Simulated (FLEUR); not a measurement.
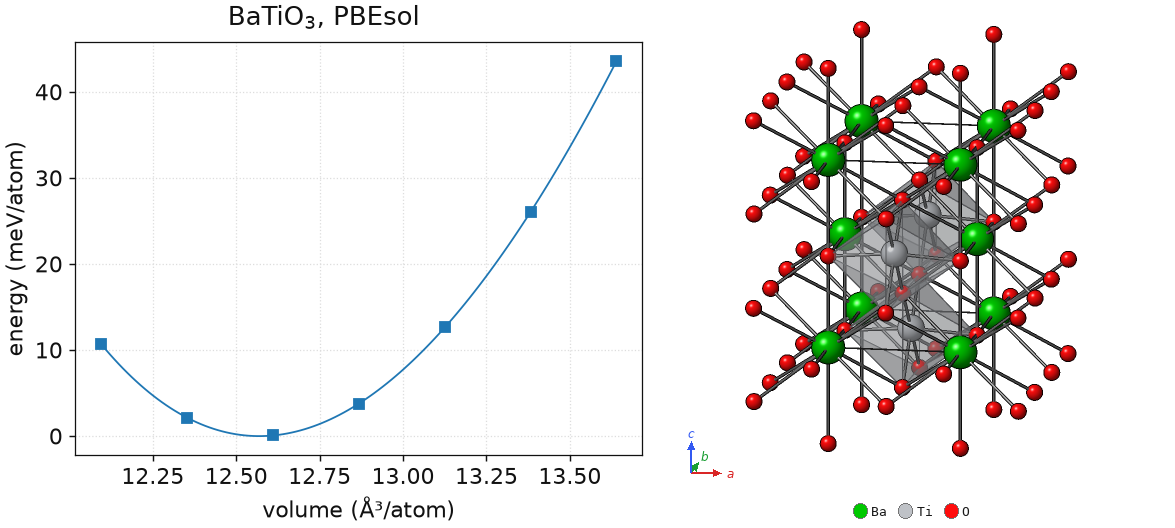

The picture above shows the energy against volume for BaTiO₃, space group Amm2 (No. 38). The conventional cell is drawn beside the plot.

Cell as given: a = 3.986 Å, b = 4.018 Å, c = 4.018 Å, α = 89.83°, β = 90.00°, γ = 90.00°; 5 atoms.

Method: all-electron LAPW DFT, no spin polarisation; energies at scaled volumes of the given cell, shape and fractions fixed, counted from the fit's minimum, third-order Birch-Murnaghan fit (FLEUR MaX-R8.1 (later development tree)). Level: PBEsol.

k mesh 7×7×7; occupations Fermi–Dirac; smearing width 0.05 eV; potentials all electron; program settings basis FLAPW, kmax 5.3 1/bohr.

Question: Give the fitted equation-of-state parameters.

Answer: A third-order Birch–Murnaghan fit gives V0 = 12.57 Å³/atom, B0 = 178 GPa and B′ = 4.6.

Keep in mind: shape and atomic fractions are frozen while scaling, which makes layered, chain and framework solids too stiff.
